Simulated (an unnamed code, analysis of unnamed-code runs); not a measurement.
**N_i (6-fold void) in AlN (F-43m), charge −3**

Wanted: the geometry of N_i (6-fold void) at charge −3 in AlN (F-43m), and the states that it brings. We take a cell of 54 host atoms with 1 N put in.

Program: the unnamed code. Level of theory: plane-wave PAW DFT, PBE; relaxation and single points of a defect supercell at fixed charge in a uniform background. Results are calculated unless marked as measured.

### 1. The structure

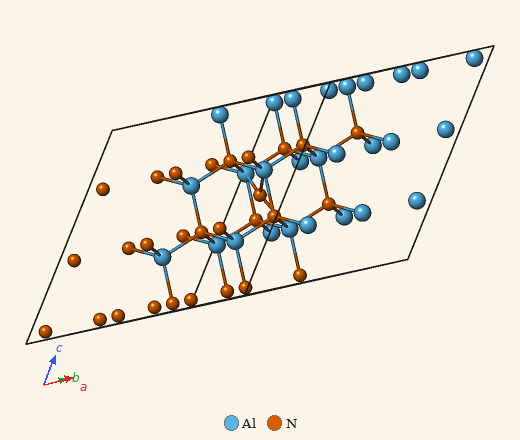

Start, viewed from a free direction; aluminium blue, nitrogen orange. Bonds to atoms that aren't drawn are left out.

The cell holds 55 atoms: 27 Al and 28 N. Its edges and angles: a = 9.339 Å, b = 9.339 Å, c = 9.339 Å, α = 60.0°, β = 60.0°, γ = 60.0°. It derives from AlN (space group F-43m). Nearest the centre at fractional (0.875, 0.208, 0.208): N55 at 0.00 Å, N2 at 1.83 Å, Al3 at 1.83 Å, Al7 at 1.83 Å, N40 at 1.83 Å, N44 at 1.83 Å, Al45 at 1.83 Å, Al1 at 2.86 Å. The cell carries charge −3.

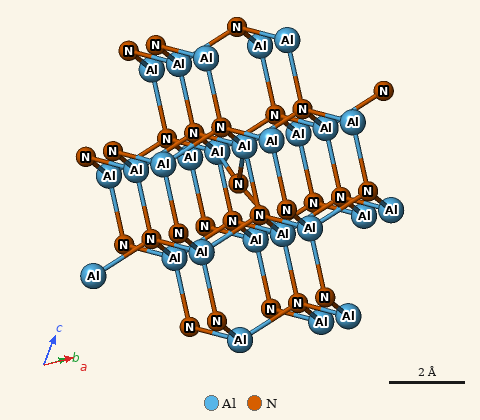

The atoms within 5 Å of the centre.

As a file:

```xyz
55
Lattice="0.0000 6.6037 6.6037 6.6037 0.0000 6.6037 6.6037 6.6037 0.0000" Properties=species:S:1:pos:R:3 pbc="T T T"
Al    0.0000    0.0000    0.0000
N     1.1006    1.1006    1.1006
Al    2.2012    2.2012    0.0000
N     3.3019    3.3019    1.1006
Al    4.4025    4.4025    0.0000
N     5.5031    5.5031    1.1006
Al    2.2012    0.0000    2.2012
N     3.3019    1.1006    3.3019
Al    4.4025    2.2012    2.2012
N     5.5031    3.3019    3.3019
Al    6.6037    4.4025    2.2012
N     7.7044    5.5031    3.3019
Al    4.4025    0.0000    4.4025
N     5.5031    1.1006    5.5031
Al    6.6037    2.2012    4.4025
N     7.7044    3.3019    5.5031
Al    8.8050    4.4025    4.4025
N     9.9056    5.5031    5.5031
Al    0.0000    2.2012    2.2012
N     1.1006    3.3019    3.3019
Al    2.2012    4.4025    2.2012
N     3.3019    5.5031    3.3019
Al    4.4025    6.6037    2.2012
N     5.5031    7.7044    3.3019
Al    2.2012    2.2012    4.4025
N     3.3019    3.3019    5.5031
Al    4.4025    4.4025    4.4025
N     5.5031    5.5031    5.5031
Al    6.6037    6.6037    4.4025
N     7.7044    7.7044    5.5031
Al    4.4025    2.2012    6.6037
N     5.5031    3.3019    7.7044
Al    6.6037    4.4025    6.6037
N     7.7044    5.5031    7.7044
Al    8.8050    6.6037    6.6037
N     9.9056    7.7044    7.7044
Al    0.0000    4.4025    4.4025
N     1.1006    5.5031    5.5031
Al    2.2012    6.6037    4.4025
N     3.3019    7.7044    5.5031
Al    4.4025    8.8050    4.4025
N     5.5031    9.9056    5.5031
Al    2.2012    4.4025    6.6037
N     3.3019    5.5031    7.7044
Al    4.4025    6.6037    6.6037
N     5.5031    7.7044    7.7044
Al    6.6037    8.8050    6.6037
N     7.7044    9.9056    7.7044
Al    4.4025    4.4025    8.8050
N     5.5031    5.5031    9.9056
Al    6.6037    6.6037    8.8050
N     7.7044    7.7044    9.9056
Al    8.8050    8.8050    8.8050
N     9.9056    9.9056    9.9056
N     2.7516    7.1541    7.1541
```

Known beforehand: the electronic dielectric constant, 4.64, and the static one, 8.51, computed on the host (DFPT, PBEsol, on the r2SCAN cell), and a cell off the functional's own equilibrium shifts the ionic part.

The cell's shortest repeat is 9.3 Å.

Spin is on, and the cell's moment is fixed at 2 μB.

### 2. Relaxing the atoms, PBE

Each atom starts 0.05 Å or so off its site in a random direction: a symmetric start keeps its symmetry, and would miss off-centre moves and Jahn–Teller distortions. Forces are taken at the zone centre alone. The cell holds 3 electrons more than the neutral one, with a uniform background that keeps it neutral on the whole. The moment is locked at 2 μB to get this spin state; other moments, where tried, are runs of their own.

qm3_M2.relax_smeared/input.yaml reads:

```yaml
crystal:
  lattice:
    - [0.0, 6.60374937, 6.60374937]
    - [6.60374937, 0.0, 6.60374937]
    - [6.60374937, 6.60374937, 0.0]
  atoms:
    - { symbol: Al, position: [0.0, 0.0, 0.0] }
    - { symbol: "N", position: [0.08333333, 0.08333333, 0.08333333] }
    - { symbol: Al, position: [0.0, 0.0, 0.33333333] }
    - { symbol: "N", position: [0.08333333, 0.08333333, 0.41666667] }
    - { symbol: Al, position: [0.0, 0.0, 0.66666667] }
    - { symbol: "N", position: [0.08333333, 0.08333333, 0.75] }
    - { symbol: Al, position: [0.0, 0.33333333, 0.0] }
    - { symbol: "N", position: [0.08333333, 0.41666667, 0.08333333] }
    - { symbol: Al, position: [0.0, 0.33333333, 0.33333333] }
    - { symbol: "N", position: [0.08333333, 0.41666667, 0.41666667] }
    - { symbol: Al, position: [0.0, 0.33333333, 0.66666667] }
    - { symbol: "N", position: [0.08333333, 0.41666667, 0.75] }
    - { symbol: Al, position: [0.0, 0.66666667, 0.0] }
    - { symbol: "N", position: [0.08333333, 0.75, 0.08333333] }
    - { symbol: Al, position: [0.0, 0.66666667, 0.33333333] }
    - { symbol: "N", position: [0.08333333, 0.75, 0.41666667] }
    - { symbol: Al, position: [0.0, 0.66666667, 0.66666667] }
    - { symbol: "N", position: [0.08333333, 0.75, 0.75] }
    - { symbol: Al, position: [0.33333333, 0.0, 0.0] }
    - { symbol: "N", position: [0.41666667, 0.08333333, 0.08333333] }
    - { symbol: Al, position: [0.33333333, 0.0, 0.33333333] }
    - { symbol: "N", position: [0.41666667, 0.08333333, 0.41666667] }
    - { symbol: Al, position: [0.33333333, 0.0, 0.66666667] }
    - { symbol: "N", position: [0.41666667, 0.08333333, 0.75] }
    - { symbol: Al, position: [0.33333333, 0.33333333, 0.0] }
    - { symbol: "N", position: [0.41666667, 0.41666667, 0.08333333] }
    - { symbol: Al, position: [0.33333333, 0.33333333, 0.33333333] }
    - { symbol: "N", position: [0.41666667, 0.41666667, 0.41666667] }
    - { symbol: Al, position: [0.33333333, 0.33333333, 0.66666667] }
    - { symbol: "N", position: [0.41666667, 0.41666667, 0.75] }
    - { symbol: Al, position: [0.33333333, 0.66666667, 0.0] }
    - { symbol: "N", position: [0.41666667, 0.75, 0.08333333] }
    - { symbol: Al, position: [0.33333333, 0.66666667, 0.33333333] }
    - { symbol: "N", position: [0.41666667, 0.75, 0.41666667] }
    - { symbol: Al, position: [0.33333333, 0.66666667, 0.66666667] }
    - { symbol: "N", position: [0.41666667, 0.75, 0.75] }
    - { symbol: Al, position: [0.66666667, 0.0, 0.0] }
    - { symbol: "N", position: [0.75, 0.08333333, 0.08333333] }
    - { symbol: Al, position: [0.66666667, 0.0, 0.33333333] }
    - { symbol: "N", position: [0.75, 0.08333333, 0.41666667] }
    - { symbol: Al, position: [0.66666667, 0.0, 0.66666667] }
    - { symbol: "N", position: [0.75, 0.08333333, 0.75] }
    - { symbol: Al, position: [0.66666667, 0.33333333, 0.0] }
    - { symbol: "N", position: [0.75, 0.41666667, 0.08333333] }
    - { symbol: Al, position: [0.66666667, 0.33333333, 0.33333333] }
    - { symbol: "N", position: [0.75, 0.41666667, 0.41666667] }
    - { symbol: Al, position: [0.66666667, 0.33333333, 0.66666667] }
    - { symbol: "N", position: [0.75, 0.41666667, 0.75] }
    - { symbol: Al, position: [0.66666667, 0.66666667, 0.0] }
    - { symbol: "N", position: [0.75, 0.75, 0.08333333] }
    - { symbol: Al, position: [0.66666667, 0.66666667, 0.33333333] }
    - { symbol: "N", position: [0.75, 0.75, 0.41666667] }
    - { symbol: Al, position: [0.66666667, 0.66666667, 0.66666667] }
    - { symbol: "N", position: [0.75, 0.75, 0.75] }
    - { symbol: "N", position: [0.875, 0.208333, 0.208333] }
  host:
    repeats: [3, 3, 3]
    atoms:
      - { symbol: Al, position: [0.0, 0.0, 0.0] }
      - { symbol: "N", position: [0.25, 0.25, 0.25] }
total_charge: -3
basis:
  ecutwfc: 420
  xc_grid: 2
hamiltonian:
  xc: pbe
  pseudopotentials: { kind: paw, paw: { folder: soft_1 } }
kpoints:
  mp_grid: { grid: [1, 1, 1] }
magnetization:
  spin_polarized: true
  initial_magnetization: 2
  spin_locking: { lock_magnetization: hard }
scf:
  occupations: { method: fermi_dirac, width: 0.01 }
  max_iter: 60
output:
  forces: true
  charged_corrections:
    epsilon: 4.64
    static_epsilon: 8.51
    defect_position: [0.875, 0.208333, 0.208333]
relax:
  f_tol: 0.01
  max_steps: 80
  random_displacement: { amplitude: 0.05, seed: 8676 }
checkpoint:
  write: "../qm3_M2.relax_smeared.run"
  compress: false
  write_wavefunctions: true
  write_every: 100000
```

Run with:

```
$ dft run input.yaml --threads 4 --pin off --max-ram 7536MiB --backend cpu --events-out ev --progress --plain --runs-dir out
```

Numbers of over 12 decimals in the logs are rounded to 6 here.

The program printed:

```text
[... repeated set-up lines and file paths are left out, and long positions are rounded to six places ...]
Engine: dft, aarch64-unknown-linux-gnu
Pseudopotentials: kind: paw
Pseudopotential: Al, paw, valence charge 3, recommended cutoff 420 eV (normal), soft_1/Al.paw
Pseudopotential: N, paw, valence charge 5, recommended cutoff 420 eV (normal), soft_1/N.paw
Functional definition: PBE
  parameter kappa = 0.804
  parameter beta = 0.066725
  exchange = pbe_x(kappa = kappa, mu = beta*pi^2/3)
  correlation = pbe_c(beta = beta)
Crystal: 55 atoms, lattice volume = 575.972 Å³
Basis set: ecut = 420 eV, 11191 PW (Γ), exchange–correlation on 128×128×128 points (8 copies of the dense FFT grid, shifted against one another)
Bands: 168, of which v1, the nominal top of the filled ones, is band 112 counted from 1 (111 counted from 0)
Symmetry: 1 space group operations
k-points: 1
Non-local potential: Al, projectors of the file, l = 0: 2, l = 1: 2, l = 2: 1
Non-local potential: N, projectors of the file, l = 0: 2, l = 1: 2, l = 2: 1
PAW form: soft (Blöchl's): semilocal exchange-correlation on the pseudo side does not see the compensation charge
PAW one-centre angular grid: Al, 110 points (default); XC on 64 Gauss nodes
PAW one-centre angular grid: N, 110 points (default); XC on 64 Gauss nodes
Initial density: superposition of atomic densities (chi_scale 0.1, normalization cell, long waves kept (reshape's long-wave potential 0.15 eV rms))
Starting moments: Σ|m| = 2 μB on 55 of 55 sites
Initial wavefunctions: pseudopotential atomic-orbital guess
Functional: x = pbe(κ = 0.804, μ = 0.219515), c = pbe(β = 0.066725)
SCF iter   1: F=—  HF=-25322.801889 eV  |F-HF|=—  |Δ(HF+E_count)|=         —  Δρ=6.31e-2 (↑6.31e-2 ↓6.29e-2)  dr2=1.13e2  dr2_m=2.86e-1  M=2.000 μB ∫|m|=2.001 μB  β_m=0.30  ethr=3.10e-3  ⟨swp⟩=6.0  Hψ=1448  notcnv=0  defer=58
preconditioner: auto → Resta (q_TF=auto, 2.331 Å⁻¹)  ε∞=3.8  [insulator: Δε(μ)=0.343 eV  Ē_g=13.934 eV  σ=0.010 eV  W_gap=1.00  n_scr=136 (ndim 8)  ℏωp=23.2 eV  f_vac=0.000  D(μ)=0.00/eV (n_scr^D=0)  ε∞_Penn≈3.8]
spin=Collinear: Resta preconditioning applied to the charge; magnetization (m = ρ↑ − ρ↓) channel mixes plain (no charge-response kernel on spin).
SCF iter   2: F=—  HF=-25298.122802 eV  |F-HF|=—  |Δ(HF+E_count)|=    2.47e1  Δρ=3.32e-2 (↑3.00e-2 ↓3.32e-2)  dr2=2.76e1  dr2_m=2.65e-1  M=2.000 μB ∫|m|=2.007 μB  β_m=0.42  ethr=3.10e-3  ⟨swp⟩=3.0  Hψ=640  notcnv=0  defer=98
SCF iter   3: F=—  HF=-25292.317551 eV  |F-HF|=—  |Δ(HF+E_count)|=    5.81e0  Δρ=2.12e-2 (↑1.96e-2 ↓2.12e-2)  dr2=1.07e1  dr2_m=9.09e-2  M=2.000 μB ∫|m|=2.023 μB  β_m=0.40  ethr=3.10e-3  ⟨swp⟩=3.0  Hψ=489  notcnv=0  defer=98
SCF iter   4: F=—  HF=-25290.872704 eV  |F-HF|=—  |Δ(HF+E_count)|=    1.44e0  Δρ=1.14e-2 (↑1.02e-2 ↓1.14e-2)  dr2=1.52e0  dr2_m=1.69e-2  M=2.000 μB ∫|m|=2.035 μB  β_m=0.64  ethr=3.10e-3  ⟨swp⟩=2.0  Hψ=572  notcnv=0  defer=98
SCF iter   5: F=—  HF=-25290.977249 eV  |F-HF|=—  |Δ(HF+E_count)|=   1.05e-1  Δρ=1.11e-2 (↑4.18e-3 ↓1.11e-2)  dr2=2.57e0  dr2_m=8.04e-2  M=2.000 μB ∫|m|=2.083 μB  β_m=0.54  ethr=6.80e-4  ⟨swp⟩=2.0  Hψ=491  notcnv=0  defer=98
SCF iter   6: F=—  HF=-25290.776824 eV  |F-HF|=—  |Δ(HF+E_count)|=   2.00e-1  Δρ=4.12e-3 (↑8.58e-4 ↓4.12e-3)  dr2=2.05e-1  dr2_m=1.87e-2  M=2.000 μB ∫|m|=2.084 μB  β_m=0.52  ethr=6.80e-4  ⟨swp⟩=2.0  Hψ=381  notcnv=0  defer=98
SCF iter   7: F=—  HF=-25290.773323 eV  |F-HF|=—  |Δ(HF+E_count)|=   3.50e-3  Δρ=7.31e-4 (↑5.38e-4 ↓7.31e-4)  dr2=5.34e-3  dr2_m=6.24e-4  M=2.000 μB ∫|m|=2.078 μB  β_m=0.73  ethr=9.13e-5  ⟨swp⟩=1.5  Hψ=390  notcnv=0  defer=98
SCF iter   8: F=—  HF=-25290.777721 eV  |F-HF|=—  |Δ(HF+E_count)|=   4.40e-3  Δρ=6.06e-4 (↑3.02e-4 ↓6.06e-4)  dr2=3.10e-3  dr2_m=5.83e-4  M=2.000 μB ∫|m|=2.095 μB  β_m=0.75  ethr=2.38e-6  ⟨swp⟩=2.5  Hψ=477  notcnv=0  defer=98
SCF iter   9: F=—  HF=-25290.778239 eV  |F-HF|=—  |Δ(HF+E_count)|=   5.18e-4  Δρ=7.30e-4 (↑1.39e-4 ↓7.30e-4)  dr2=5.40e-3  dr2_m=7.67e-4  M=2.000 μB ∫|m|=2.105 μB  β_m=0.73  ethr=1.39e-6  ⟨swp⟩=2.0  Hψ=476  notcnv=0  defer=98
SCF iter  10: F=—  HF=-25290.778439 eV  |F-HF|=—  |Δ(HF+E_count)|=   2.00e-4  Δρ=6.94e-4 (↑5.50e-5 ↓6.94e-4)  dr2=5.08e-3  dr2_m=6.55e-4  M=2.000 μB ∫|m|=2.112 μB  β_m=0.86  ethr=1.39e-6  ⟨swp⟩=2.0  Hψ=327  notcnv=0  defer=98
SCF iter  11: F=—  HF=-25290.778624 eV  |F-HF|=—  |Δ(HF+E_count)|=   1.86e-4  Δρ=3.11e-4 (↑1.10e-4 ↓3.11e-4)  dr2=1.38e-3  dr2_m=1.16e-4  M=2.000 μB ∫|m|=2.126 μB  β_m=0.79  ethr=1.39e-6  ⟨swp⟩=2.5  Hψ=477  notcnv=0  defer=98
SCF iter  12: F=—  HF=-25290.779116 eV  |F-HF|=—  |Δ(HF+E_count)|=   4.92e-4  Δρ=9.57e-5 (↑3.91e-5 ↓9.57e-5)  dr2=1.10e-4  dr2_m=1.12e-5  M=2.000 μB ∫|m|=2.128 μB  β_m=0.85  ethr=6.16e-7  ⟨swp⟩=2.0  Hψ=483  notcnv=0  defer=98
SCF iter  13: F=—  HF=-25290.779121 eV  |F-HF|=—  |Δ(HF+E_count)|=   5.62e-6  Δρ=6.37e-5 (↑2.28e-5 ↓6.37e-5)  dr2=3.94e-5  dr2_m=6.52e-6  M=2.000 μB ∫|m|=2.125 μB  β_m=0.80  ethr=4.89e-8  ⟨swp⟩=2.0  Hψ=408  notcnv=0  defer=98
SCF iter  14: F=—  HF=-25290.779124 eV  |F-HF|=—  |Δ(HF+E_count)|=   3.06e-6  Δρ=1.36e-5 (↑8.56e-6 ↓1.36e-5)  dr2=1.51e-6  dr2_m=4.36e-7  M=2.000 μB ∫|m|=2.127 μB  β_m=0.87  ethr=1.12e-9  ⟨swp⟩=3.0  Hψ=1035  notcnv=0
[...]
relax step   6: F+E_penalty+E_count = -25297.07346701 eV  Δ(F+E_penalty+E_count) = -3.780e-1 eV  max|allowed force component| = 8.468e-1 eV/Å  Δτ_max = 0.1951 Å  (6 SCF iters, dr2 threshold 1.00e-4 eV, accepted)
relax step   7: F+E_penalty+E_count = -25297.47625555 eV  Δ(F+E_penalty+E_count) = -4.028e-1 eV  max|allowed force component| = 7.929e-1 eV/Å  Δτ_max = 0.2000 Å  (6 SCF iters, dr2 threshold 1.00e-4 eV, accepted)
relax step   8: F+E_penalty+E_count = -25297.58719576 eV  Δ(F+E_penalty+E_count) = -1.109e-1 eV  max|allowed force component| = 5.023e-1 eV/Å  Δτ_max = 0.0765 Å  (6 SCF iters, dr2 threshold 1.00e-4 eV, accepted)
relax step   9: F+E_penalty+E_count = -25297.60494183 eV  Δ(F+E_penalty+E_count) = -1.775e-2 eV  max|allowed force component| = 4.703e-1 eV/Å  Δτ_max = 0.1338 Å  (7 SCF iters, dr2 threshold 1.00e-4 eV, accepted)
relax step  10: F+E_penalty+E_count = -25297.65830279 eV  Δ(F+E_penalty+E_count) = -5.336e-2 eV  max|allowed force component| = 2.447e-1 eV/Å  Δτ_max = 0.0506 Å  (5 SCF iters, dr2 threshold 8.88e-5 eV, accepted)
relax step  11: F+E_penalty+E_count = -25297.66599619 eV  Δ(F+E_penalty+E_count) = -7.693e-3 eV  max|allowed force component| = 1.244e-1 eV/Å  Δτ_max = 0.0248 Å  (6 SCF iters, dr2 threshold 1.62e-5 eV, accepted)
relax step  12: F+E_penalty+E_count = -25297.66924117 eV  Δ(F+E_penalty+E_count) = -3.245e-3 eV  max|allowed force component| = 5.710e-2 eV/Å  Δτ_max = 0.0333 Å  (7 SCF iters, dr2 threshold 4.00e-6 eV, accepted)
relax step  13: F+E_penalty+E_count = -25297.66881885 eV  Δ(F+E_penalty+E_count) = +4.223e-4 eV  max|allowed force component| = 5.984e-2 eV/Å  Δτ_max = 0.0101 Å  (6 SCF iters, dr2 threshold 6.87e-7 eV, rejected (line search))
relax step  14: F+E_penalty+E_count = -25297.67010294 eV  Δ(F+E_penalty+E_count) = -8.618e-4 eV  max|allowed force component| = 1.005e-2 eV/Å  Δτ_max = 0.0051 Å  (6 SCF iters, accepted)
[...]
relax step  15: F+E_penalty+E_count = -25297.67016112 eV  Δ(F+E_penalty+E_count) = -5.818e-5 eV  max|allowed force component| = 2.248e-3 eV/Å  Δτ_max = 0.0009 Å  (5 SCF iters, accepted)
NSCF: frozen V_eff on 1 k-points
the band table was solved once a step of the walk had ended and its energy, with any forces and stress, was formed, with the checks that follow a solve (1762 applications of the Hamiltonian). They found nothing against the state; [...]
SCF converged after 5 iterations
Magnetization: 2.0000 μB (113.0000 up, 111.0000 down)
Absolute magnetization: 2.1089 μB (∫|ρ↑−ρ↓|, with the PAW one-centre terms)
Spin contamination: 0.0036 ħ² per cell (⟨S²⟩ above its minimum at these occupations)
Per-site moments (μB) at R_I (Å): [(0.00240692, 0.747950), (0.0038182, 0.747918), (0.00493828, 0.752319), [... 52 left out ...]
Free energy (F): -25297.670161 eV
Harris-Foulkes:  -25297.670161 eV  (|F-HF|=1.54e-8)
Internal energy: -25297.670161 eV  (E = F + TS)
E sigma→0 (E₀):  -25297.670161 eV
Fermi energy:    10.142659 (↑ 11.054104, ↓ 9.010546) eV
--- Per-component energies (eV) ---
  E_band       = 453.683201
  E_kinetic    = 4422.677773
  E_local      = -5964.308174  (includes V_loc(G=0)·N_el)
  E_nonlocal   = 1245.020694
  E_hartree    = 2214.562609
  E_xc         = -2764.108248
  E_vxc        = -3003.376642  (∫ρ·V_xc dr)
  E_paw        = -16274.763227  (= ΣΔE_a)
  E_vpaw       = -675.480112  (= ΣTr[D̂ρ^β])
  E_aug_tail   = 0.024277  (compensation charges beyond the density's cutoff)
  E_ewald      = -8176.775866
  E_smearing   = -0.000000  (= −TS)
  E_closure    = 0.000000  (closes the sum)
  E_deformation_potential = -51.011756  (in the stress; not in F)
  Σ components = -25297.670161   (vs F -25297.670161, Δ=0.00e0)
--- Forces (eV/Å), atoms counted from 1 ---
  atom   1  Al     0.00084154     0.00028169     0.00002443
  atom   2  N     -0.00037860    -0.00112430    -0.00043412
  atom   3  Al    -0.00092242    -0.00085617    -0.00037194
  [... 3 atoms left out ...]
  atom   7  Al     0.00000495    -0.00025341    -0.00011311
  [... 30 atoms left out ...]
  atom  38  N     -0.00099996    -0.00034610    -0.00178331
  atom  39  Al     0.00149202     0.00224764    -0.00077983
  atom  40  N      0.00070488    -0.00022509    -0.00183717
  [... 3 atoms left out ...]
  atom  44  N     -0.00033731     0.00101111    -0.00042681
  atom  45  Al    -0.00044528    -0.00011482    -0.00032555
  [... 9 atoms left out ...]
  atom  55  N      0.00068071    -0.00088470    -0.00111536
  max |Σ_I F_I| component: 4.01e-5 eV/Å
--- Charged-cell corrections in eV (Makov–Payne, q = -3.000 e, ε = 8.510) ---
  F (periodic)     = -25297.670161  (uncorrected; the corrections below are reported, never added to it)
  E_corr1          = +2.643263  (monopole, q²α_M/2εL)
  F Makov-Payne    = -25295.026898  (F + E_corr1; no measured alignment; for a localised charge, not one spread in a band: unchecked)
  no potential alignment in this run, which stands beside a crystal: run the host's input off dft write-host-input, and read the two finished runs by dft place-levels (neither reads a slab, a wire or a sheet, whose cell leaves a vacuum)
--- Band table (eV) ---
  k-point 0 ↑: bands = ["-8.1381", "-7.1731", "-6.7213", "-6.7167", [... 160 left out ...] "18.0284", "18.0890", "18.0892", "18.2290"]
  k-point 0 ↓: bands = ["-8.0548", "-6.8962", "-6.6888", "-6.6887", [... 160 left out ...] "18.1143", "18.1765", "18.1767", "18.2711"]
--- Relaxed structure (15 steps of the walk, 14 accepted, 0 SCFs on fresh bases) ---
  F+E_penalty+E_count = -25297.67016112 eV   max|allowed force component| = 2.248e-3 eV/Å
  atoms:
    - { symbol: Al, position: [0.001830, -0.006117, -0.002795] }
    - { symbol: N, position: [0.100928, 0.064037, 0.064772] }
    - { symbol: Al, position: [0.007069, 0.010572, 0.323811] }
    [... 3 atoms left out ...]
    - { symbol: Al, position: [-0.010820, 0.323080, 0.011314] }
    [... 30 atoms left out ...]
    - { symbol: N, position: [0.749666, 0.083575, 0.081691] }
    - { symbol: Al, position: [0.667450, 0.001355, 0.331897] }
    - { symbol: N, position: [0.743081, 0.076965, 0.422602] }
    [... 3 atoms left out ...]
    - { symbol: N, position: [0.730135, 0.434833, 0.064760] }
    - { symbol: Al, position: [0.676678, 0.340970, 0.323801] }
    [... 9 atoms left out ...]
    - { symbol: N, position: [0.915519, 0.249413, 0.250155] }
```

It took 55 s on 4 threads of Arm Neoverse V2, shared host; peak memory 0.89 GiB; 3.6 min of CPU time.

[end of part 1 of 2]

[Logs are printed without paths, hosts, clocks, repeated set-up lines and the standing remarks that a program may print on its own settings, such as how far it seeks lower states.]

[Hosts, paths, dates, database ids (printed as entryN), source tags and the programs' standing remarks are cut or masked in the printed files.]

[A defect's name tells the site on which it was built; relaxed atoms can leave that site.]

[For some hosts the program warned that the k-mesh of the response run may be too coarse for force constants and the static dielectric constant; such warnings are not shown here.]
